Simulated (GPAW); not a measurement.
**A GW chain in GPAW: Sr2GaSbO6 (I4/m)**

How does a plane-wave GW calculation on Sr2GaSbO6 (I4/m) run from the first input to the gap?

Calculated with GPAW 26.7.0; LDA and many-body steps on it, plane waves.

## (1) Starting point

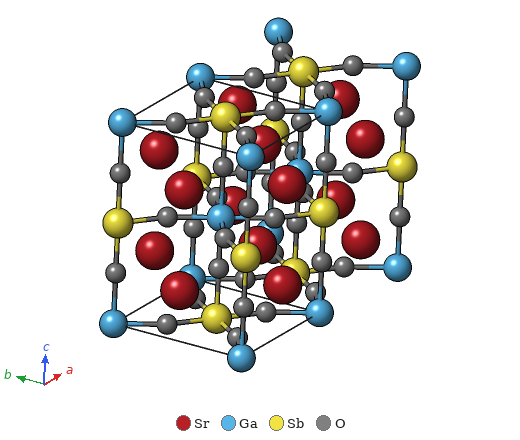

Start, viewed from a free direction; strontium red, gallium blue, antimony yellow, oxygen grey. 2×1×1 cells are drawn. This picture shows the conventional cell, with its axes. Some periodic images of atoms are drawn too.

As a file:

```
Sr Ga Sb O
1.0
    -2.79729    2.79729    4.05299
     2.79729   -2.79729    4.05299
     2.79729    2.79729   -4.05299
Sr Ga Sb O
2 1 1 6
Direct
  0.75000 0.25000 0.50000
  0.25000 0.75000 0.50000
  0.00000 0.00000 0.00000
  0.50000 0.50000 0.00000
  0.79195 0.70861 0.50056
  0.29139 0.79195 0.08333
  0.70861 0.20805 0.91667
  0.20805 0.29139 0.49944
  0.74791 0.74791 0.00000
  0.25209 0.25209 0.00000
```

The cell and positions are those that the Materials Project relaxed with its own functionals (PBE, PBE+U or r2SCAN), kept fixed. Spin-orbit coupling is left out unless a step names it.

## (2) Ground state

This step: GPAW 26.7.0; DFT, LDA, plane waves, PAW.

The ground-state density comes first.

run.py

```python
import json
import numpy as np
from gpaw.mpi import world
from ase import Atoms
from gpaw import GPAW, PW, FermiDirac

atoms = Atoms(['Sr', 'Sr', 'Ga', 'Sb', 'O', 'O', 'O', 'O', 'O', 'O'],
    cell=[[-2.7972940000, 2.7972940000, 4.0529860000],
      [2.7972940000, -2.7972940000, 4.0529860000],
      [2.7972940000, 2.7972940000, -4.0529860000]],
    scaled_positions=[[0.7500000000, 0.2500000000, 0.5000000000],
      [0.2500000000, 0.7500000000, 0.5000000000],
      [0.0000000000, 0.0000000000, 0.0000000000],
      [0.5000000000, 0.5000000000, 0.0000000000],
      [0.7919480000, 0.7086130000, 0.5005610000],
      [0.2913870000, 0.7919480000, 0.0833333333],
      [0.7086130000, 0.2080520000, 0.9166666667],
      [0.2080520000, 0.2913870000, 0.4994390000],
      [0.7479080000, 0.7479080000, 0.0000000000],
      [0.2520920000, 0.2520920000, 0.0000000000]],
    pbc=(True, True, True))
calc = GPAW(mode=PW(600),
    xc='LDA',
    kpts={'size': (6, 6, 6), 'gamma': True},
    occupations=FermiDirac(0.001),
    nbands=-11,
    convergence={'density': 1e-6, 'bands': -3},
    maxiter=100,
    txt='gs.txt')
atoms.calc = calc
res = {'energy': atoms.get_potential_energy()}
kpts = calc.get_ibz_k_points()
res['kpts'] = kpts
res['eigenvalues'] = [calc.get_eigenvalues(kpt=k) for k in range(len(kpts))]
res['n_electrons'] = calc.get_number_of_electrons()
calc.write('gs.gpw')

if world.rank == 0:
    with open('result.json', 'w') as f:
        json.dump(res, f, default=lambda x: x.tolist())
```

On the command line:

```console
mpirun -n 8 gpaw python run.py
```

Numbers of over 12 decimals in the logs are rounded to 6 here.

Log:

```text
__  _  _
 | _ |_)|_||  |
 |__||  | ||/\| - 26.7.0

Input parameters:
  mode=PW(ecut=600.0),
  convergence={'density': 1e-06, 'bands': -3},
  kpts=MonkhorstPack(size=(6, 6, 6), gamma=True),
  maxiter=100,
  nbands=-11,
  occupations=Occupations(name='fermi-dirac', width=0.001, fixmagmom=False),
  xc=XC(name='LDA')
  [... matrices ...]
Diagonalizing LCAO Hamiltonian
Converting LCAO to pw mode

        O

            O
        SbSO

        O     OSr

             O
        Ga

Atoms  # Å, Bohr magnetons
|   | symbol |         x |         y |         z |    initial magnetic moments |
| 0 |     Sr |  0.000000 |  2.797294 |  2.026493 | ( 0.0000,  0.0000,  0.0000) |
| 1 |     Sr |  2.797294 |  0.000000 |  2.026493 | ( 0.0000,  0.0000,  0.0000) |
| 2 |     Ga |  0.000000 |  0.000000 |  0.000000 | ( 0.0000,  0.0000,  0.0000) |
| 3 |     Sb |  0.000000 |  0.000000 |  4.052986 | ( 0.0000,  0.0000,  0.0000) |
| 4 |      O |  1.167104 |  1.633329 |  4.052986 | ( 0.0000,  0.0000,  0.0000) |
| 5 |      O |  1.633324 | -1.167108 |  4.052993 | ( 0.0000,  0.0000,  0.0000) |
| 6 |      O |  1.163970 |  3.964402 | -0.000007 | ( 0.0000,  0.0000,  0.0000) |
| 7 |      O |  1.630190 |  1.163965 |  0.000000 | ( 0.0000,  0.0000,  0.0000) |
| 8 |      O | -0.000000 |  0.000000 |  6.062521 | ( 0.0000,  0.0000,  0.0000) |
| 9 |      O | -0.000000 |  0.000000 |  2.043451 | ( 0.0000,  0.0000,  0.0000) |

Unit cell  # Å
| periodic |         x |         y |         z |  lengths |     angles |
|      yes | -2.797294 |  2.797294 |  4.052986 | 5.663603 | 120.804580 |
|      yes |  2.797294 | -2.797294 |  4.052986 | 5.663603 | 120.804580 |
|      yes |  2.797294 |  2.797294 | -4.052986 | 5.663603 |  88.611986 |

Number of symmetries: 2
Symmetry operations  # r_c * U_cc + t_c -> r_c
|   | kind |            matrix            |
| 0 |  E   |  1, 0, 0,  0, 1, 0,  0, 0, 1 |
| 1 |  i   | -1, 0, 0,  0,-1, 0,  0, 0,-1 |

BZ-sampling:
  Number of BZ points: 216
  Number of IBZ points: 112

  Monkhorst-Pack size: [6, 6, 6]
  Monkhorst-Pack shift: [0.083333, 0.083333, 0.083333]

K-points  # in reciprocal-cell coordinates
|     |                                coordinates |     weight |
|   0 | (  0.00000000,   0.00000000,   0.00000000) | 0.00462963 |
|   1 | (  0.00000000,   0.00000000,   0.16666667) | 0.00925926 |
|   2 | (  0.00000000,   0.00000000,   0.33333333) | 0.00925926 |
|   3 | (  0.00000000,   0.00000000,   0.50000000) | 0.00462963 |
|   4 | (  0.00000000,   0.16666667,  -0.33333333) | 0.00925926 |
|   5 | (  0.00000000,   0.16666667,  -0.16666667) | 0.00925926 |
|   6 | (  0.00000000,   0.16666667,   0.00000000) | 0.00925926 |
|   7 | (  0.00000000,   0.16666667,   0.16666667) | 0.00925926 |
|   8 | (  0.00000000,   0.16666667,   0.33333333) | 0.00925926 |
|   9 | (  0.00000000,   0.16666667,   0.50000000) | 0.00925926 |
| ... |                                            |            |
| 111 | (  0.50000000,   0.50000000,   0.50000000) | 0.00462963 |

Plane wave coefficients: 4249
Cutoff: 600.0 eV

Spin-components: 1 (collinear spins)
Bands:           48
Projectors:      51
Spin-degeneracy: 2
Datatype:        complex128

  Storage: CPU
  Wave functions: 365_481_984 bytes (45_685_248 per core)
  Projectors: 304_568_320 bytes (38_071_040 per core)
  [... matrices ...]
Parallelization:
  kpt:    8
  domain: 1
  band:   1

Density:
  Valence electrons: 74.0
  Components: 1
  Grid points: [32 32 32]
  Charge: 0.0  # |e|

Potential:
  Grid points: [32 32 32]

species:
  Sr:
    name:    Strontium
    Z:       38.0
    valence: 10
    core:    28
    charge:  0.0  # [|e|]
    compensation charges:
      type: gauss
      rc: 0.40  # [Å]
      lmax: 2
    cutoffs:
      filter: 2.39  # [Å]
      core: 1.85  # [Å]
    projectors
    | kind |    occ | energy [eV] | rcut [Å] |
    |   4s |  2.000 |     -40.901 |    1.291 |
    |   5s |  2.000 |      -3.641 |    1.291 |
    |   4p |  6.000 |     -22.864 |    1.291 |
    |    p |        |       4.348 |    1.291 |
    |    d |        |       0.000 |    1.254 |

    Using partial waves for Sr as LCAO basis

  Ga:
    name:    Gallium
    Z:       31.0
    valence: 3
    core:    28
    charge:  0.0  # [|e|]
    compensation charges:
      type: gauss
      rc: 0.37  # [Å]
      lmax: 2
    cutoffs:
      filter: 2.06  # [Å]
      core: 4.17  # [Å]
    projectors
    | kind |    occ | energy [eV] | rcut [Å] |
    |   4s |  2.000 |      -9.167 |    1.164 |
    |   4p |  1.000 |      -2.734 |    1.164 |
    |    s |        |      18.045 |    1.164 |
    |    p |        |      24.478 |    1.164 |
    |    d |        |       0.000 |    1.164 |

    Using partial waves for Ga as LCAO basis

  Sb:
    name:    Antimony
    Z:       51.0
    valence: 15
    core:    36
    charge:  0.0  # [|e|]
    compensation charges:
      type: gauss
      rc: 0.36  # [Å]
      lmax: 2
    cutoffs:
      filter: 2.23  # [Å]
      core: 2.23  # [Å]
    projectors
    | kind |    occ | energy [eV] | rcut [Å] |
    |   5s |  2.000 |     -13.069 |    1.154 |
    |   5p |  3.000 |      -4.994 |    1.233 |
    |   4d | 10.000 |     -33.564 |    1.196 |
    |    s |        |      14.142 |    1.154 |
    |    p |        |      22.217 |    1.233 |
    |    d |        |      -6.353 |    1.196 |

    Using partial waves for Sb as LCAO basis

  O:
    name:    Oxygen
    Z:       8.0
    valence: 6
    core:    2
    charge:  0.0  # [|e|]
    compensation charges:
      type: gauss
      rc: 0.21  # [Å]
      lmax: 2
    cutoffs:
      filter: 1.17  # [Å]
      core: 0.83  # [Å]
    projectors
    | kind |    occ | energy [eV] | rcut [Å] |
    |   2s |  2.000 |     -23.752 |    0.688 |
    |   2p |  4.000 |      -9.195 |    0.598 |
    |    s |        |       3.459 |    0.688 |
    |    p |        |      18.016 |    0.598 |
    |    d |        |       0.000 |    0.619 |

    Using partial waves for O as LCAO basis

Reference energy: -413901.410946  # eV

eigensolver:
  PPCG
  Converge bands: -3
  niter=2

density mixing:
  MSR1-Mixer
  Pratt-step length: 0.05
  Maximum mixing coefficient: 0.75
  Old densities: 10
  SVD Regularization: 0.005
  Good broyden scale: 1.0
  Trust region scale: 1.0
  Backstep threshold: 4.0
  History deletion threshold: 6.0
  Fourier metric: weight=20.0, sigma=0.015

occupation numbers:
  Fermi-Dirac:
    width: 0.0010  # eV

poisson solver:
  ecut: 4800.0  # eV

xc functional:
  name: None

Initialization done in: 3.720 s

convergence criteria:
- Maximum integral of absolute [dens]ity change: 1e-06 electrons / valence electron
- Maximum [total energy] change in last 3 cyles: 0.0005 eV / valence electron
- Maximum integral of absolute [eigenst]ate change: 4e-08 eV^2 / valence electron
maximum number of iterations: 100

SCF iterations
|iter     |     time |      energy | eigst |  dens |
|iter:   1|  |  -78.627464 | +0.90 |       |
|iter:   2|  |  -76.808937 | +0.45 | -0.89 |
|iter:   3|  |  -71.448876 | +0.29 | -0.95 |
|iter:   4|  |  -71.336143 | -0.26 | -1.44 |
|iter:   5|  |  -71.329953 | -0.64 | -1.78 |
|iter:   6|  |  -71.330918c| -0.87 | -2.51 |
|iter:   7|  |  -71.330768c| -1.11 | -3.01 |
|iter:   8|  |  -71.330779c| -1.33 | -3.42 |
|iter:   9|  |  -71.330781c| -1.54 | -4.07 |
|iter:  10|  |  -71.330781c| -1.90 | -4.65 |
|iter:  11|  |  -71.330781c| -2.10 | -5.33 |
|iter:  12|  |  -71.330781c| -2.25 | -5.85 |
|iter:  13|  |  -71.330781c| -2.44 | -6.19c|
|iter:  14|  |  -71.330781c| -2.70 | -6.53c|
|iter:  15|  |  -71.330781c| -2.83 | -7.26c|
|iter:  16|  |  -71.330781c| -3.06 | -7.69c|
|iter:  17|  |  -71.330781c| -3.33 | -8.12c|
|iter:  18|  |  -71.330781c| -3.17 | -8.76c|
|iter:  19|  |  -71.330781c| -3.30 | -9.24c|
|iter:  20|  |  -71.330781c| -3.39 | -9.75c|
|iter:  21|  |  -71.330781c| -3.60 |-10.23c|
|iter:  22|  |  -71.330781c| -3.82 |-10.54c|
|iter:  23|  |  -71.330781c| -4.03 |-11.12c|
|iter:  24|  |  -71.330781c| -4.27 |-11.40c|
|iter:  25|  |  -71.330781c| -4.49 |-11.93c|
|iter:  26|  |  -71.330781c| -4.71 |-12.24c|
|iter:  27|  |  -71.330781c| -4.86 |-12.51c|
|iter:  28|  |  -71.330781c| -5.00 |-12.73c|
|iter:  29|  |  -71.330781c| -5.09 |-12.87c|
|iter:  30|  |  -71.330781c| -5.17 |-12.96c|
[...]
|iter:  49|  |  -71.330781c| -7.00 |-14.50c|
|iter:  50|  |  -71.330781c| -7.10 |-14.49c|
|iter:  51|  |  -71.330781c| -7.19 |-14.81c|
|iter:  52|  |  -71.330781c| -7.23 |-14.96c|
|iter:  53|  |  -71.330781c| -7.35 |-15.01c|
|iter:  54|  |  -71.330781c| -7.42c|-14.95c|

Converged in 54 steps
SCF loop duration: 197.086 s (3.650 s/step)
Energy contributions relative to reference atoms: (reference = -413901.410946)
  [... matrices ...]
Energy contributions:
  Kinetic:          56.629982
  Coulomb:         -47.759022
  Zero:             -0.084826
  External:          0.000000
  Xc:              -80.116915
  Entropy:          -0.000000
  Spinorbit:         0.000000
  ----------------------------
  Free energy:     -71.330781
  Extrapolated:    -71.330781

dipole moment: (-32.582651, -32.582651, 26.810007)  # |e|*Ang

Fermi level: 5.780
Eigenvalues  # (at kpt = [0.000, 0.000, 0.000])
| band index |      eig [eV] | occ [0-2] |
|          0 |       -26.401 |     2.000 |
|        ... |               |           |
|         29 |         4.716 |     2.000 |
|         30 |         4.729 |     2.000 |
|         31 |         4.729 |     2.000 |
|         32 |         5.078 |     2.000 |
|         33 |         5.118 |     2.000 |
|         34 |         5.118 |     2.000 |
|         35 |         5.724 |     2.000 |
|         36 |         5.724 |     2.000 |
|         37 |         6.900 |     0.000 |
[...]
|         41 |        11.508 |     0.000 |
|         42 |        11.700 |     0.000 |
|         43 |        12.892 |     0.000 |
|         44 |        13.449 |     0.000 |
|        ... |               |           |
|         47 |        14.723 |     0.000 |

Gap: 1.173 eV
Transition (v -> c):
  (s=0, k=1, n=36, [0.00, 0.00, 0.17]) -> (s=0, k=0, n=37, [0.00, 0.00, 0.00])
Direct/indirect transitions are different
Direct gap: 1.176 eV
Transition at: (s=0, k=0, n=36, [0.00, 0.00, 0.00])
# Writing to gs.gpw (mode='')
  [... matrices ...]
```

The job ended after 3.4 min (8 MPI ranks of Arm Neoverse V1, shared host; peak memory 2.2 GiB).

Numbers from this step:

| Item | Value |
| --- | --- |
| total energy | -71.3308 eV |
| gap | 1.173 eV |
| k of the valence top | 0, 0, 0.1667 |
| k of the conduction bottom | 0, 0, 0 |
| least direct gap | 1.176 eV |

The gap is indirect, with the least direct gap 0.003 eV higher.

## (3) Bands along the symmetry lines

The cheap functional maps the bands first; the places of the edges decide which points the dearer methods must see.

run.py

```python
import json
import numpy as np
from gpaw.mpi import world
from gpaw import GPAW

path = [[0.000000, 0.000000, 0.000000],
    [0.000000, 0.000000, 0.062500],
    [0.000000, 0.000000, 0.125000],
    [0.000000, 0.000000, 0.187500],
    [0.000000, 0.000000, 0.250000],
    [0.000000, 0.000000, 0.312500],
    [0.000000, 0.000000, 0.375000],
    [0.000000, 0.000000, 0.437500],
    [0.000000, 0.000000, 0.500000],
    [0.031250, 0.031250, 0.468750],
    [0.062500, 0.062500, 0.437500],
    [0.093750, 0.093750, 0.406250],
    [0.125000, 0.125000, 0.375000],
    [0.156250, 0.156250, 0.343750],
    [0.187500, 0.187500, 0.312500],
    [0.218750, 0.218750, 0.281250],
    [0.250000, 0.250000, 0.250000],
    [0.218750, 0.281250, 0.218750],
    [0.187500, 0.312500, 0.187500],
    [0.156250, 0.343750, 0.156250],
    [0.125000, 0.375000, 0.125000],
    [0.093750, 0.406250, 0.093750],
    [0.062500, 0.437500, 0.062500],
    [0.031250, 0.468750, 0.031250],
    [0.000000, 0.500000, 0.000000],
    [0.000000, 0.437500, 0.000000],
    [0.000000, 0.375000, 0.000000],
    [0.000000, 0.312500, 0.000000],
    [0.000000, 0.250000, 0.000000],
    [0.000000, 0.187500, 0.000000],
    [0.000000, 0.125000, 0.000000],
    [0.000000, 0.062500, 0.000000],
    [0.000000, 0.000000, 0.000000],
    [0.062500, 0.062500, -0.062500],
    [0.125000, 0.125000, -0.125000],
    [0.187500, 0.187500, -0.187500],
    [0.250000, 0.250000, -0.250000],
    [0.312500, 0.312500, -0.312500],
    [0.375000, 0.375000, -0.375000],
    [0.437500, 0.437500, -0.437500],
    [0.500000, 0.500000, -0.500000],
    [0.483636, 0.516364, -0.483636],
    [0.467272, 0.532728, -0.467272],
    [0.450908, 0.549092, -0.450908],
    [0.434544, 0.565456, -0.434544],
    [0.418180, 0.581820, -0.418180],
    [0.401816, 0.598184, -0.401816],
    [0.385452, 0.614548, -0.385452],
    [0.369087, 0.630913, -0.369087],
    [-0.369087, 0.369087, 0.369087],
    [-0.322952, 0.322952, 0.322952],
    [-0.276816, 0.276816, 0.276816],
    [-0.230680, 0.230680, 0.230680],
    [-0.184544, 0.184544, 0.184544],
    [-0.138408, 0.138408, 0.138408],
    [-0.092272, 0.092272, 0.092272],
    [-0.046136, 0.046136, 0.046136],
    [0.000000, 0.000000, 0.000000],
    [0.000000, 0.000000, 0.500000],
    [-0.029772, 0.029772, 0.500000],
    [-0.059544, 0.059544, 0.500000],
    [-0.089316, 0.089316, 0.500000],
    [-0.119087, 0.119087, 0.500000],
    [-0.148859, 0.148859, 0.500000],
    [-0.178631, 0.178631, 0.500000],
    [-0.208403, 0.208403, 0.500000],
    [-0.238175, 0.238175, 0.500000],
    [0.500000, 0.500000, -0.238175],
    [0.500000, 0.500000, -0.270903],
    [0.500000, 0.500000, -0.303631],
    [0.500000, 0.500000, -0.336359],
    [0.500000, 0.500000, -0.369087],
    [0.500000, 0.500000, -0.401816],
    [0.500000, 0.500000, -0.434544],
    [0.500000, 0.500000, -0.467272],
    [0.500000, 0.500000, -0.500000]]
calc = GPAW('gs.gpw').fixed_density(kpts=path,
    symmetry='off',
    nbands=47,
    convergence={'bands': 43},
    txt='bands.txt')
res = {}
kpts = calc.get_ibz_k_points()
res['kpts'] = kpts
res['eigenvalues'] = [calc.get_eigenvalues(kpt=k) for k in range(len(kpts))]
res['n_electrons'] = calc.get_number_of_electrons()

if world.rank == 0:
    with open('result.json', 'w') as f:
        json.dump(res, f, default=lambda x: x.tolist())
```

On the command line:

```console
mpirun -n 8 gpaw python run.py
```

Log:

```text
Diagonalizing LCAO Hamiltonian
Converting LCAO to pw mode
convergence criteria:
- Maximum integral of absolute [eigenst]ate change: 4e-08 eV^2 / valence electron
maximum number of iterations: 100

SCF iterations
|iter     |     time |      energy | eigst |  dens |
|iter:   1|  |             | +1.04 |       |
|iter:   2|  |             | +0.10 |       |
|iter:   3|  |             | -0.24 |       |
[...]
|iter:  48|  |             | -4.88 |       |
|iter:  49|  |             | -4.96 |       |
[... further lines of this kind ...]
|iter:  70|  |             | -7.52c|       |
SCF steps: 70
  __  _  _
 | _ |_)|_||  |
 |__||  | ||/\| - 26.7.0

Input parameters:
  mode=PW(ecut=600.0),
  convergence={'bands': 43},
  gpts=array([32, 32, 32]),
  kpts=KPoints(kpts=array([[ 0.      ,  0.      ,  0.      ],
         [ 0.      ,  0.      ,  0.0625  ],
         [ 0.      ,  0.      ,  0.125   ],
         [ 0.      ,  0.      ,  0.1875  ],
[...]
[ 0.483636,  0.516364, -0.483636],
         [ 0.467272,  0.532728, -0.467272],
         [ 0.450908,  0.549092, -0.450908],
         [ 0.434544,  0.565456, -0.434544],
[...]
[ 0.401816,  0.598184, -0.401816],
         [ 0.385452,  0.614548, -0.385452],
         [ 0.369087,  0.630913, -0.369087],
         [-0.369087,  0.369087,  0.369087],
         [-0.322952,  0.322952,  0.322952],
         [-0.276816,  0.276816,  0.276816],
         [-0.23068 ,  0.23068 ,  0.23068 ],
         [-0.184544,  0.184544,  0.184544],
         [-0.138408,  0.138408,  0.138408],
         [-0.092272,  0.092272,  0.092272],
         [-0.046136,  0.046136,  0.046136],
         [ 0.      ,  0.      ,  0.      ],
         [ 0.      ,  0.      ,  0.5     ],
         [-0.029772,  0.029772,  0.5     ],
         [-0.059544,  0.059544,  0.5     ],
         [-0.089316,  0.089316,  0.5     ],
[...]
[-0.208403,  0.208403,  0.5     ],
         [-0.238175,  0.238175,  0.5     ],
         [ 0.5     ,  0.5     , -0.238175],
         [ 0.5     ,  0.5     , -0.270903],
         [ 0.5     ,  0.5     , -0.303631],
[...]
[ 0.5     ,  0.5     , -0.434544],
         [ 0.5     ,  0.5     , -0.467272],
         [ 0.5     ,  0.5     , -0.5     ]])),
  maxiter=100,
  nbands=47,
  occupations=Occupations(name='fermi-dirac', width=0.001, fixmagmom=False),
  parallel={},
  symmetry=Symmetry(point_group=False, time_reversal=False),
  xc=XC(name='LDA')
```

The job ended after 2.7 min (8 MPI ranks; peak memory 2.3 GiB).

This step gave:

```yaml
gap: 1.173 eV
k_of_the_valence_top: 0, 0, 0.1875
k_of_the_conduction_bottom: 0, 0, 0
least_direct_gap: 1.176 eV
```

The gap is 1.173 eV, as in the run before at this level.

The electronic bands at the labelled points (eV, zero at the top of the highest filled band):

```csv
point,band 34,band 35,band 36,band 37,band 38,band 39,band 40,band 41
Γ,-0.61,-0.61,0.00,0.00,1.17,5.43,5.65,5.78
X,-1.10,-1.07,-0.89,-0.02,4.29,7.10,7.15,7.35
P,-1.08,-0.93,-0.48,-0.48,4.54,5.89,7.58,7.58
N,-0.58,-0.57,-0.49,-0.38,3.75,4.72,7.07,7.18
Γ,-0.61,-0.61,0.00,0.00,1.17,5.43,5.65,5.78
M,-1.14,-0.82,-0.82,-0.04,4.47,6.85,6.94,7.09
S,-1.04,-0.76,-0.73,-0.22,4.56,5.88,7.15,7.19
jump to S0,-1.04,-0.76,-0.73,-0.22,4.56,5.88,7.15,7.19
Γ,-0.61,-0.61,0.00,0.00,1.17,5.43,5.65,5.78
jump to X,-1.10,-1.07,-0.89,-0.02,4.29,7.10,7.15,7.35
R,-1.05,-0.96,-0.49,-0.40,4.62,5.95,7.34,7.55
jump to G,-1.05,-0.96,-0.49,-0.40,4.62,5.95,7.34,7.55
M,-1.14,-0.82,-0.82,-0.04,4.47,6.85,6.94,7.09
```

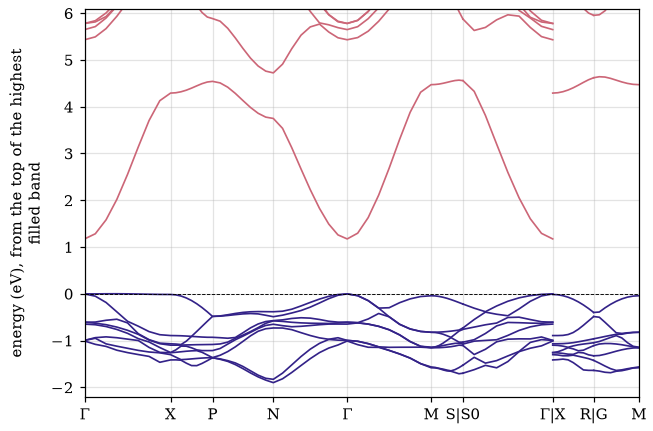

Electronic bands along the path; lines of filled and empty bands in two colours.

(Continued in part 2 of 2.)

[Paths, hosts, dates, memory and timing lines, banners, echoed tables and standing remarks are left out of the program output.]

[Logs are printed without paths, hosts, clocks, repeated set-up lines and the standing remarks that a program may print on its own settings, such as how far it seeks lower states.]

[Runs of the session that timed out or met a known fault of the program may be left out.]

[Hosts, paths, dates, database ids (printed as entryN), source tags and the programs' standing remarks are cut or masked in the printed files.]
